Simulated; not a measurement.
# Structure of SnBr₂

SnBr₂ (space group P3̄m1, No. 164), a = 4.285 Å and c = 6.534 Å. This is the relaxed structure, by PBEsol.

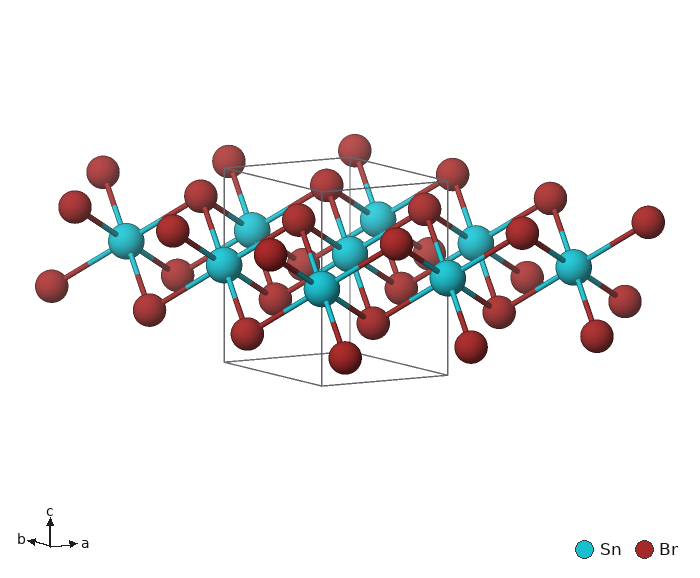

The frame is the conventional cell. Atoms beyond the cell are drawn where they complete the neighbours of those inside.

Around each Sn lie six Br, at the corners of an octahedron, 2.98 Å away. The SnBr₆ octahedra share edges with one another. Each Br is bound to three Sn. The bonds drawn link the atoms into layers; none run from one layer to the next.

The conventional cell holds 1 formula unit in 103.9 Å³, which makes a density of 4.45 g/cm³. The run says nothing on whether this crystal structure is the stable one.

Run time: 7.9 s on 2 threads of Arm Neoverse V2, shared host (cell relaxation, PBEsol, SnBr2, 3 atoms, k-mesh 9×9×4, cutoff 420 eV).
